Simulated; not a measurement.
Ionisation ladder of neptunium, from Np I to Np XXII. Each ion is in the ground configuration listed by NIST, and IE = E(next ion) - E(this ion). All-electron calculation, non-relativistic Kohn-Sham, PBE, spin-polarised, spherical densities, point nucleus; open shells are filled with parallel spins first (spin-orbit coupling, left out, can overturn this in heavy ions); relativity is left out, which matters for an element this heavy. Program: a radial shooting solver on a logarithmic mesh with Libxc functionals.

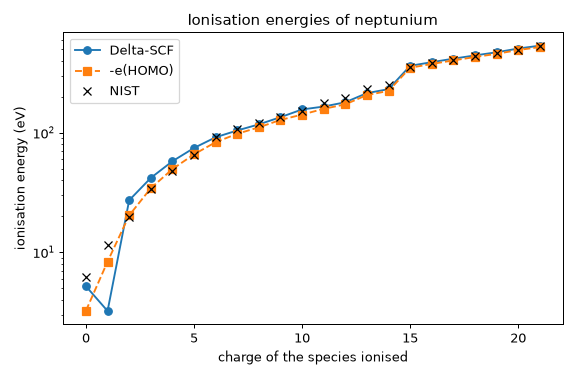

species        configuration  E (hartree)  IE, Delta-SCF (eV)  -e(HOMO) (eV)     HOMO  <r> HOMO (bohr)  IE, NIST (eV)       kind  error (eV)
Np I        [Rn] 5f4 6d1 7s2  -26335.6633               5.199          3.245  7s down             4.76          6.266       exp.      -1.067
Np II       [Rn] 5f4 6d1 7s1  -26335.4723               3.228          8.350    7s up             4.18           11.5  semi-emp.      -8.272
Np III              [Rn] 5f5  -26335.3537              27.230         20.353    5f up             1.28           19.7  semi-emp.      +7.530
Np IV               [Rn] 5f4  -26334.3530              41.885         34.344    5f up             1.22           33.8  semi-emp.      +8.085
Np V                [Rn] 5f3  -26332.8137              57.728         49.623    5f up             1.17             48     theory      +9.728
Np VI               [Rn] 5f2  -26330.6923              74.601         66.003    5f up             1.13             65     theory      +9.601
Np VII              [Rn] 5f1  -26327.9507              91.639         83.352    5f up             1.10             92     theory      -0.361
Np VIII         [Hg] 5f1 6p5  -26324.5830              104.50         98.044  6p down             1.63            107     theory        -2.5
Np IX           [Hg] 5f1 6p4  -26320.7428              117.48         110.97  6p down             1.60            121     theory        -3.5
Np X            [Hg] 5f1 6p3  -26316.4255              134.93         128.00    6p up             1.57            136     theory        -1.1
Np XI           [Hg] 5f1 6p2  -26311.4667              156.61         141.89    6p up             1.54            151     theory        +5.6
Np XII              [Hg] 6p2  -26305.7113              165.64         158.49    6p up             1.51            179     theory       -13.4
Np XIII             [Hg] 6p1  -26299.6242              179.95         172.79    6p up             1.49            196     theory       -16.1
Np XIV                  [Hg]  -26293.0113              214.52         206.82       6s             1.39            233     theory       -18.5
Np XV     [Xe] 4f14 5d10 6s1  -26285.1278              231.58         223.74    6s up             1.37            252     theory       -20.4
Np XVI        [Xe] 4f14 5d10  -26276.6174              362.99         349.81       5d            0.817            355     theory        +8.0
Np XVII        [Xe] 4f14 5d9  -26263.2779              389.57         376.22  5d down            0.808            382     theory        +7.6
Np XVIII       [Xe] 4f14 5d8  -26248.9615              416.49         402.98  5d down            0.800            408     theory        +8.5
Np XIX         [Xe] 4f14 5d7  -26233.6559              443.70         430.05  5d down            0.792            438     theory        +5.7
Np XX          [Xe] 4f14 5d6  -26217.3503              471.15         457.39  5d down            0.783            466     theory        +5.2
Np XXI         [Xe] 4f14 5d5  -26200.0358              506.52         492.22    5d up            0.775            495     theory       +11.5
Np XXII        [Xe] 4f14 5d4  -26181.4217              535.33         520.87    5d up            0.767            535     theory        +0.3

Reference values: NIST Atomic Spectra Database (exp. = measured, semi-emp. = semi-empirical, theory = theoretical value adopted there). The ionisation energy per charge of the ion left behind rises most, in proportion, at Np III ([Rn] 5f5), from 1.614 to 9.077 eV. Against the entries that are not theoretical the mean signed error is -6.7 % and the largest -71.9 %. Relativity is left out here, which matters for elements this heavy. Open shells are spherical and high-spin; term and fine-structure splittings are not resolved. Where the value falls from one ion to the next, the NIST configurations are not the lowest of this model.

Cost: 23 timed runs behind this took 0.23 to 0.32 s of wall time each (median 0.27 s), on one thread (processor not recorded).
